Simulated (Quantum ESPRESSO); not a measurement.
# The crystal structure of Ga₂CoO₄

Ga₂CoO₄ (space group Fd3̄m, No. 227); a = 8.351 Å. The picture shows the structure after relaxing cell and atoms with vdW-DF in Quantum ESPRESSO.

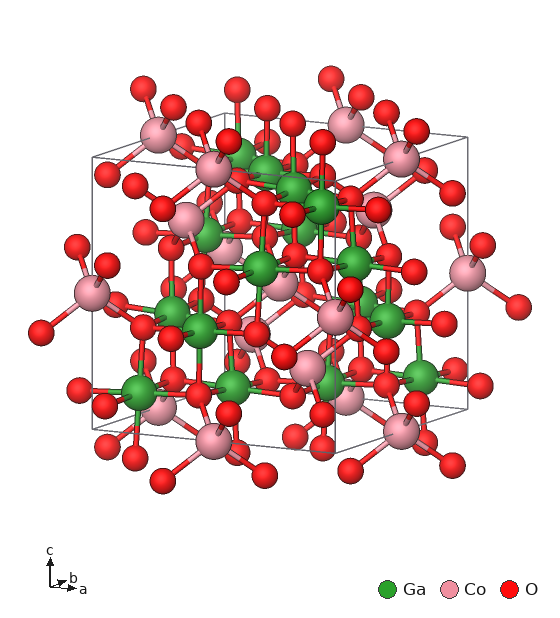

Thin lines mark the conventional cell. Atoms beyond the cell are drawn where they complete the neighbours of those inside.

Around each Ga lie six O, at the corners of an octahedron, 2.00 Å away. Around each Co lie four O, at the corners of a regular tetrahedron, 1.96 Å away. The GaO₆ octahedra share edges with one another. No two CoO₄ tetrahedra have an atom in common. Each O is bound to one Co and three Ga. The bonds link all atoms into one three-dimensional net.

The conventional cell holds 8 formula units in 582.5 Å³, which makes a density of 5.98 g/cm³.

The run (Quantum ESPRESSO's pw.x, cell relaxation, vdW-DF-cx, spin-polarised, Ga2CoO4, 14 atoms, k-mesh 4×4×4, cutoff 612.3 eV) took 7.6 min on 4 MPI ranks of Arm Neoverse V1, shared host.

[This study's Quantum ESPRESSO runs used version 7.5.]
